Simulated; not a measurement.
Ti47NbO8: single-point calculation (part 1 of 3)

The run: single-point calculation of Ti47NbO8 (defect cell, 56 atoms in the cell). Method and program: DFT PBE, scalar-relativistic, plane waves, PAW, spin-polarised.

The structure derives from an entry of the Crystallography Open Database.

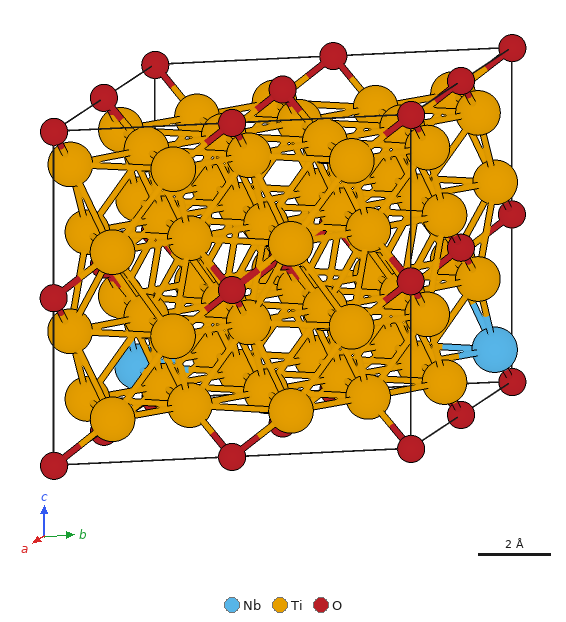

The input geometry (ball-and-stick view of the cell of the calculation, seen slightly off an axis).

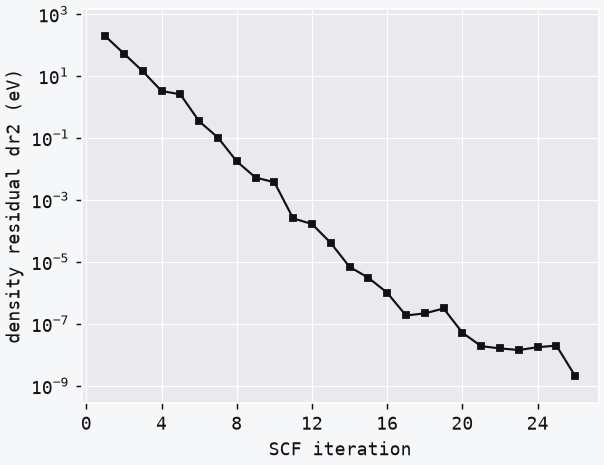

Convergence of the self-consistent field: density residual dr2 against the SCF iteration. The residual falls almost steadily, with no more than small rises.

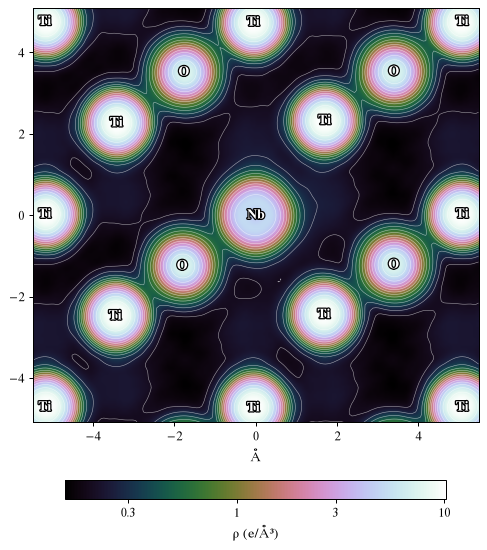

Valence electron density on the (010) plane of the calculation cell. Ti–O (2.06 Å): the density is about 0.51 e/Å³ at the midpoint. Nb–O (2.18 Å): ρ is about 0.51 e/Å³ halfway. Ti–Ti (2.85 Å): ρ is about 0.19 e/Å³ halfway. Ti–Nb (2.88 Å): ρ is about 0.23 e/Å³ halfway. Ti–O (2.10 Å): ρ at the midpoint is about 0.46 e/Å³. Away from the nuclei the density in this plane falls to 0.15 e/Å³ at its lowest. In a PAW calculation such maps are meaningful between the atoms, not at the nuclei.

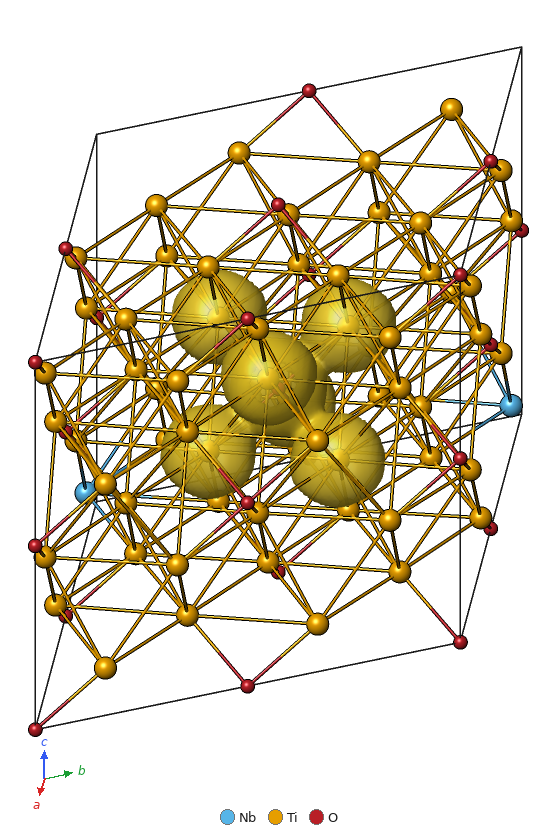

Isosurface of the valence pseudo-density at 0.3 e/Å³ (yellow), seen at an oblique angle. Sticks mark near contacts. The outline is the calculation cell. At this value the density breaks into separate islands; it holds about 80 % of the electrons treated as valence (semicore included). It is pinched off along the Ti–Ti (2.82 Å) and Ti–Nb (2.87 Å) contacts. On the grid the lowest density along these lines, outside the cores, is 0.51 e/Å³ (Ti–O, 2.06 Å), 0.5 e/Å³ (Nb–O, 2.18 Å), 0.21 e/Å³ (Ti–Ti, 2.82 Å) and 0.24 e/Å³ (Ti–Nb, 2.87 Å).

The input that produced these results follows, with the program's output.

### The input
```yaml
crystal:
  lattice:
    - [10.26, 0.0, 0.0]
    - [-5.13, 8.885421, 0.0]
    - [0.0, 0.0, 9.48]
  atoms:
    - { symbol: Nb, position: [0.1691513338, 6.70342e-05, 0.1287621898], spin: 0.2 }
    - { symbol: Ti, position: [0.1646298968, 0.0001259236, 0.6290241686] }
    - { symbol: Ti, position: [0.1647247312, 0.5002728093, 0.129460598] }
    - { symbol: Ti, position: [0.1654508619, 0.4997148305, 0.6292853559] }
    - { symbol: Ti, position: [0.6650498599, 9.38072e-05, 0.1311774295] }
    - { symbol: Ti, position: [0.6649111344, 7.57504e-05, 0.6308526552] }
    - { symbol: Ti, position: [0.6645732901, 0.4999003688, 0.1294342148] }
    - { symbol: Ti, position: [0.665818667, 0.5004544094, 0.629307185] }
    - { symbol: Ti, position: [0.0008666372, 0.1656977542, 0.1292151561], spin: 0.2 }
    - { symbol: Ti, position: [-0.000276324, 0.1652457326, 0.6294064228] }
    - { symbol: Ti, position: [-0.0013445701, 0.6647736641, 0.1286656677], spin: 0.2 }
    - { symbol: Ti, position: [0.0008472248, 0.6649706693, 0.6293206252] }
    - { symbol: Ti, position: [0.5005639154, 0.1644657068, 0.1300589461], spin: 0.2 }
    - { symbol: Ti, position: [0.5009111931, 0.1657014922, 0.6302913035] }
    - { symbol: Ti, position: [0.5002711267, 0.665198858, 0.1297724071] }
    - { symbol: Ti, position: [0.500282024, 0.6650264863, 0.6297785495] }
    - { symbol: Ti, position: [0.3339856568, 0.3353431697, 0.1287148412], spin: 0.2 }
    - { symbol: Ti, position: [0.3360069768, 0.3353249463, 0.6293497987] }
    - { symbol: Ti, position: [0.3361271208, 0.8355835809, 0.130082439], spin: 0.2 }
    - { symbol: Ti, position: [0.3353125286, 0.8344953807, 0.6303088356] }
    - { symbol: Ti, position: [0.8350280247, 0.3348975829, 0.1297166743] }
    - { symbol: Ti, position: [0.8353692951, 0.3351852281, 0.6297849823] }
    - { symbol: Ti, position: [0.835239912, 0.8343651363, 0.1292100468], spin: 0.2 }
    - { symbol: Ti, position: [0.8346388202, 0.8350465234, 0.6293887102] }
    - { symbol: Ti, position: [8.69e-05, 0.3348434216, 0.3690973078] }
    - { symbol: Ti, position: [-0.0003879569, 0.3355319838, 0.8690979072] }
    - { symbol: Ti, position: [0.0010545107, 0.8350269803, 0.3723240882], spin: 0.2 }
    - { symbol: Ti, position: [-0.0008743554, 0.8351840129, 0.8686949603], spin: 0.2 }
    - { symbol: Ti, position: [0.5003791351, 0.3354534855, 0.3690381661] }
    - { symbol: Ti, position: [0.4994187792, 0.3349548152, 0.8692172988] }
    - { symbol: Ti, position: [0.4999840551, 0.8348270867, 0.3698942463] }
    - { symbol: Ti, position: [0.4992628845, 0.8347066206, 0.8698515711] }
    - { symbol: Ti, position: [0.3354656185, 0.0001910933, 0.3738244153], spin: 0.2 }
    - { symbol: Ti, position: [0.333764086, -6.51115e-05, 0.8707607531], spin: 0.2 }
    - { symbol: Ti, position: [0.3353481844, 0.5001920577, 0.3693342021] }
    - { symbol: Ti, position: [0.3341519736, 0.4998955138, 0.8695996241] }
    - { symbol: Ti, position: [0.8362156002, 7.00457e-05, 0.3681431756] }
    - { symbol: Ti, position: [0.8334612983, 6.92809e-05, 0.8672024244] }
    - { symbol: Ti, position: [0.8352603286, 0.5000250146, 0.3693101267] }
    - { symbol: Ti, position: [0.834296704, 0.5001979235, 0.8695907418] }
    - { symbol: Ti, position: [0.1661411796, 0.1652494719, 0.3723234412], spin: 0.2 }
    - { symbol: Ti, position: [0.1639886024, 0.1649572353, 0.8687052235], spin: 0.2 }
    - { symbol: Ti, position: [0.1650033668, 0.6647863777, 0.3690181668] }
    - { symbol: Ti, position: [0.1644719248, 0.6651880225, 0.869208753] }
    - { symbol: Ti, position: [0.6652845478, 0.165451279, 0.3699212796] }
    - { symbol: Ti, position: [0.6645402289, 0.1653606443, 0.869858445] }
    - { symbol: Ti, position: [0.6654476638, 0.6654269139, 0.3691523587] }
    - { symbol: Ti, position: [0.6640781465, 0.6646036174, 0.8690937297] }
    - { symbol: O, position: [-0.0053399458, 5.85315e-05, -0.0029887969], spin: 0.2 }
    - { symbol: O, position: [-0.0012608134, 0.0001614145, 0.4997517418] }
    - { symbol: O, position: [-0.0001602243, 0.5001703842, -0.0006421029] }
    - { symbol: O, position: [0.0004765131, 0.4999241673, 0.4993006184] }
    - { symbol: O, position: [0.5015106989, 1.70264e-05, 2.0368e-06] }
    - { symbol: O, position: [0.5018074149, 8.80726e-05, 0.5008083754] }
    - { symbol: O, position: [0.4997003681, 0.4999041167, -0.0006406547] }
    - { symbol: O, position: [0.5006813666, 0.5003037833, 0.4993126957] }
magnetization:
  spin_polarized: true
basis:
  ecutwfc: 420
  fft_grid_basis: typed
kpoints:
  mp_grid: { grid: [3, 3, 1] }
hamiltonian:
  xc: pbe
  pseudopotentials: { kind: paw }
scf:
  occupations: { method: gaussian, width: 0.05 }
output:
  forces: true
  stress: false
  eigenvalues: true
  bader: true
  write_density: true
  volumetric_format: npy
  populations: true
```

Launch command:
```bash
dft run input.yaml --threads 8 --pin off --max-ram 16384MiB --backend cpu --events-out ev --progress --plain --runs-dir out
```

### Output
```
Engine: dft, aarch64-unknown-linux-gnu
Pseudopotentials: kind: paw
Pseudopotential: Nb, paw, valence charge 13, recommended cutoff 420 eV (normal), Nb.paw
Pseudopotential: Ti, paw, valence charge 12, recommended cutoff 420 eV (normal), Ti.paw
Pseudopotential: O, paw, valence charge 6, recommended cutoff 420 eV (normal), O.paw
Functional definition: PBE
  parameter kappa = 0.804
  parameter beta = 0.06672455060314922
  exchange = pbe_x(kappa = kappa, mu = beta*pi^2/3)
  correlation = pbe_c(beta = beta)
Crystal: 56 atoms, lattice volume = 864.239 Å³
Basis set: ecut = 420 eV, 16855 PW (Γ), exchange–correlation on 144×144×128 points (8 copies of the dense FFT grid, shifted against one another)
Bands: 377, of which v1, the nominal top of the filled ones, is band 313 counted from 1 (312 counted from 0)
Symmetry: 1 space group operations
Space group: P1 (ITA 1), of the structure as read, at distance tolerance 9.5e-5 Å
Magnetic group: BNS 1.1 (UNI 1), of the structure as read, at distance tolerance 9.5e-5 Å
k-points: 5 of 9 (time reversal used)
Non-local potential: Nb, projectors of the file, l = 0: 3, l = 1: 2, l = 2: 2, l = 3: 1
Non-local potential: Ti, projectors of the file, l = 0: 3, l = 1: 2, l = 2: 3, l = 3: 1
Non-local potential: O, projectors of the file, l = 0: 2, l = 1: 2, l = 2: 1
PAW form: soft (Blöchl's): semilocal exchange-correlation on the pseudo side does not see the compensation charge
PAW one-centre angular grid: Nb, 590 points (default); XC on 64 Gauss nodes
PAW one-centre angular grid: Ti, 590 points (default); XC on 64 Gauss nodes
PAW one-centre angular grid: O, 110 points (default); XC on 64 Gauss nodes
Initial density: superposition of atomic densities (chi_scale 0.1, normalization cell, long waves kept (reshape's long-wave potential 0.06 eV rms))
Starting moments: Σ|m| = 2.8 μB on 14 of 56 sites
Initial wavefunctions: pseudopotential atomic-orbital guess
Functional: x = pbe(κ = 0.804, μ = 0.2195149727645171), c = pbe(β = 0.06672455060314922)
```

Timing: the run behind this (56 atoms in its input) took 14 min on 8 threads of Arm Neoverse N1, with a peak memory of 11 GiB. The host was shared with other jobs. The program was a development build.
